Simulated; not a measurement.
# Tl₅Te₃: crystal structure

Tl₅Te₃ in the tetragonal space group I4/mcm; a = 8.775 Å and c = 12.746 Å. Cell and atoms were relaxed with PBEsol.

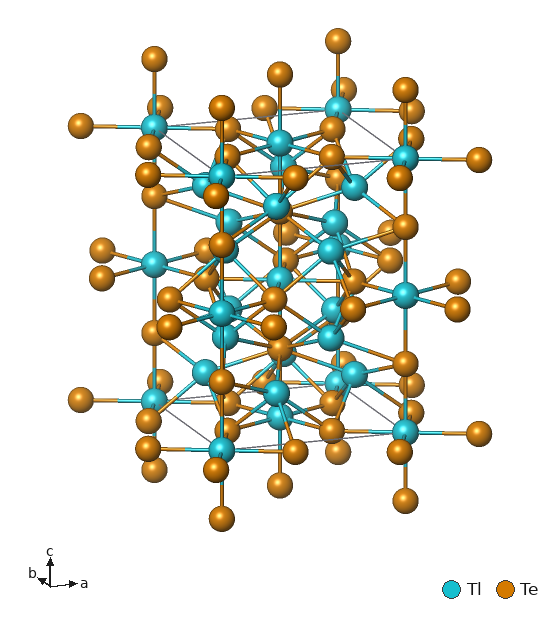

Atoms beyond the cell are drawn where they complete the neighbours of those inside.

Of the 20 Tl atoms in the cell, 16 have five Te neighbours, one at 3.15 Å and four at 3.36–3.55 Å. The other 4 have six Te neighbours, two at 3.19 Å and four at 3.31 Å, at the corners of an octahedron. Taken together, the bonds run through the whole crystal in three dimensions.

With 4 formula units in a cell of 981.4 Å³ the density is 9.51 g/cm³. The run says nothing on whether this crystal structure is the stable one.

Cost of the run (cell relaxation, PBEsol, Tl5Te3, 16 atoms, k-mesh 6×6×6, cutoff 420 eV): 3.2 min of wall time on 4 threads of Arm Neoverse V2, shared host.
